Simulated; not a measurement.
# SrZrS3 (Pnma): a many-body input that goes wrong, and its mend

A first try at the G0W0 gap of SrZrS3 (Pnma), what the program said, and an input that works.

Main program and level: unnamed code; G0W0 on LDA, plane waves, PAW.

## 1. Set-up

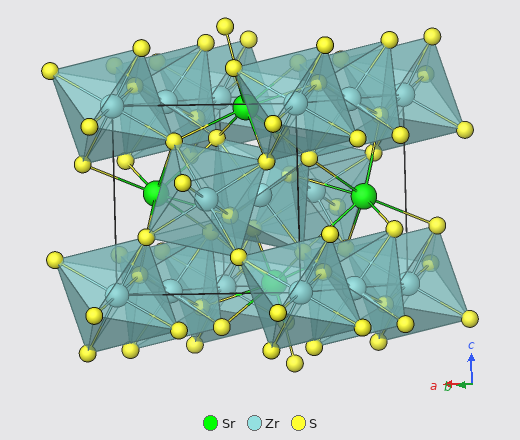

Start, viewed from a free direction; strontium green, zirconium light teal, sulfur yellow. Some periodic images of atoms are drawn too.

Geometry: measured lattice cell, ions relaxed with LDA; the structure entry is the Materials Project's. The runs that relaxed it are not among those shown. The default PAW set here is soft_2. Its files were made with PBE.

## 2. First try

The input, input.yaml:

```yaml
crystal:
  lattice:
    - [7.103, 0.0, 0.0]
    - [0.0, 9.758, 0.0]
    - [0.0, 0.0, 6.731]
  atoms:
    - { symbol: Sr, position: [0.0807734356, 0.25, 0.4749539902] }
    - { symbol: Sr, position: [0.4192265644, 0.75, 0.9749539902] }
    - { symbol: Sr, position: [0.5807734356, 0.25, 0.0250460098] }
    - { symbol: Sr, position: [0.9192265644, 0.75, 0.5250460098] }
    - { symbol: Zr, position: [0.0, 0.0, 0.0] }
    - { symbol: Zr, position: [0.5, 0.0, 0.5] }
    - { symbol: Zr, position: [0.5, 0.5, 0.5] }
    - { symbol: Zr, position: [0.0, 0.5, 0.0] }
    - { symbol: S, position: [0.5196191021, 0.75, 0.4027317495] }
    - { symbol: S, position: [0.9803808979, 0.25, 0.9027317495] }
    - { symbol: S, position: [0.0196191021, 0.75, 0.0972682505] }
    - { symbol: S, position: [0.4803808979, 0.25, 0.5972682505] }
    - { symbol: S, position: [0.3026785103, 0.0502321861, 0.1933251805] }
    - { symbol: S, position: [0.1973214897, 0.9497678139, 0.6933251805] }
    - { symbol: S, position: [0.8026785103, 0.4497678139, 0.3066748195] }
    - { symbol: S, position: [0.6973214897, 0.5502321861, 0.8066748195] }
    - { symbol: S, position: [0.3026785103, 0.4497678139, 0.1933251805] }
    - { symbol: S, position: [0.1973214897, 0.5502321861, 0.6933251805] }
    - { symbol: S, position: [0.8026785103, 0.0502321861, 0.3066748195] }
    - { symbol: S, position: [0.6973214897, 0.9497678139, 0.8066748195] }
kpoints:
  mp_grid: { grid: [2, 2, 2] }
hamiltonian:
  xc: lda
scf:
  occupations: { method: fixed }
gw:
  n_empty_bands: 4
  ecut_chi: 60
  qp_bands: [v1, c9]
  qp_kpoints: band_edges
  screening: { model: contour_deformation }
```

Launch:

```sh
$ dft run input.yaml --threads 32 --pin off --max-ram 129024MiB --backend cuda --events-out ev --progress --plain --runs-dir out --devices 1 --max-vram 157GiB  # rebuilt from the run's record
```

Numbers of over 12 decimals in the logs are rounded to 6 here.

Log:

```text
Error: invalid value for `gw.qp_bands`: [v1, c9] must end among the 84 bands that are solved (gw.n_empty_bands), of which c4 is the highest
```

Elapsed: 0.1 s, on 32 threads of Arm Neoverse V2, shared host; peak memory 0.053 GiB.

**Diagnosis.**

The input was rejected at the start.

The program's message: “Error: invalid value for `gw.qp_bands`: [v1, c9] must end among the 84 bands that are solved (gw.n_empty_bands), of which c4 is the highest”

The fault: window above the summed bands. Levels can be corrected only among the bands that are solved.

## 3. A better input

G0W0 replaces the xc potential by the self-energy, built once from these orbitals. Only a window of levels is corrected, while the sums run over the empty bands that the input names.

Changes to input.yaml since step 2:

```diff
@@ -33,5 +33,5 @@
 gw:
-  n_empty_bands: 4
-  ecut_chi: 60
-  qp_bands: [v1, c9]
+  n_empty_bands: 228
+  ecut_chi: 36
+  qp_bands: [v2, c2]
   qp_kpoints: band_edges
```

Log:

```text
GPUs: using 1 of 1 available (devices: 1).
[...]
device memory: the entry about to start is reckoned to put 11.9 GiB on a device that reports 182.5 GiB free (of which the cap on the GPU budget leaves the run 157.0 GiB)
GPU FFT provider: cuFFT
GPU libraries: cuBLAS 13.8.1, cuFFT 12.4.0, cuSOLVER 12.3.2
GPU matrix products: emulated (plane waves: as basis.precision tells), large ones in fixed point in workspaces of 1.00 GiB
Crystal: 20 atoms, lattice volume = 466.533 Å³
Basis set: ecut = 420 eV, 9129 PW (Γ)
Bands: 100, of which v1, the nominal top of the filled ones, is band 80 counted from 1 (79 counted from 0)
Symmetry: 8 space group operations
[...]
k-points: 8
[...]
GPU buffer pool allocated for 155520 grid points (all kernels)
GPU transforms: local potential and band sums: pruned to the plane-wave sphere, on 48×72×45
[...]
0    79      6.9554   -18.1854     2.6543   -15.8176  0.7373     7.2396     7.2418  root
     0    80      6.9909   -18.1316     2.5636   -15.8694  0.7399     7.2900     7.2923  root
     0    81      8.0409    -9.7241    -4.0170   -14.9731  0.7492     9.3040     9.2730  root
     0    82      8.0819   -10.0630    -3.9104   -15.1693  0.7458     9.3099     9.2778  root
     1    79      6.5714   -17.5635     2.7324   -15.0329  0.7267     6.7721     6.7733  root
     1    80      6.5714   -17.5635     2.7324   -15.0329  0.7267     6.7721     6.7733  root
     1    81      9.0792    -9.4830    -4.4009   -15.0816  0.7359    10.3187    10.2769  root
     1    82      9.0792    -9.4830    -4.4009   -15.0816  0.7359    10.3187    10.2769  root
[...]
7    79      6.4745   -17.4479     2.7553   -14.9030  0.7244     6.6835     6.6849  root
     7    80      6.4745   -17.4479     2.7553   -14.9030  0.7244     6.6835     6.6849  root
     7    81      8.9922   -10.5297    -4.0462   -15.7773  0.7322    10.2302    10.1936  root
     7    82      8.9922   -10.5297    -4.0462   -15.7773  0.7322    10.2302    10.1936  root
[key lines of the parts left out:]
SCF converged after 7 iterations
Free energy (F): -40558.738258 eV
Fermi energy:    6.990864 eV
```

Wall time 4.7 s (1 × NVIDIA GB200 with 32 threads); peak memory 1.9 GiB.

The column dr2 measures how far the density is from self-consistency, as an energy; F and HF (Harris–Foulkes) agree once it is small.

This step gave:

| Property | Result |
| --- | --- |
| bands summed | 308 |
| RPA ε∞ on this mesh (eigenvalues) | 12.34, 12.98, 15.22 |
| plane waves in the screening matrix | 225 |
| q-points in the mesh | 8 |
| G0W0 gap on the mesh | 1.981 eV |
| k of the valence top | 0, 0, 0 |
| k of the conduction bottom | 0, 0, 0 |
| starting gap on the mesh | 1.050 eV |
| Z at the valence top | 0.7399 |
| Z at the conduction bottom | 0.7492 |
| least direct G0W0 gap on the computed points | 1.981 eV |

The gap on the mesh goes from 1.05 eV to 1.98 eV, a correction of +0.93 eV. Between the two edge states, bare exchange in place of the xc potential would open the gap by 7.51 eV, and correlation takes back 6.58 eV.

## 4. Outcome

| Quantity | Value |
| --- | --- |
| first try | refused after 0.1 s |
| better run | G0W0 gap on the mesh 1.98 eV (2×2×2 mesh, 228 empty bands, screening to 36 eV) |

The second run differs in: empty bands, screening cutoff (eV) and levels asked. Bands and cutoff are finite, so the gap is not at the basis limit. The miss can reach some tenths of an eV and take either sign; the mesh is an error of its own. Mesh or cutoff lie under what a gap needs, so these runs test behaviour and cost; their gaps are not to be quoted. The 2×2×2 mesh is coarse for this cell (its supercell is 13 Å along the shortest edge). The RPA ε∞ on it, from the LDA start, is 12.34, 12.98 and 15.22; such meshes misread the long-range screening, most where the gap is narrow. The many-body steps are scalar-relativistic: spin-orbit coupling is not in them.

[Paths, hosts, dates, memory and timing lines, banners, echoed tables and standing remarks are left out of the program output.]

[Logs are printed without paths, hosts, clocks, repeated set-up lines and the standing remarks that a program may print on its own settings, such as how far it seeks lower states.]

[Runs of the session that timed out or met a known fault of the program may be left out.]

[Cells called generated may have been cut or substituted from an entry of the Crystallography Open Database or the Materials Project.]

[Hosts, paths, dates, database ids (printed as entryN), source tags and the programs' standing remarks are cut or masked in the printed files.]
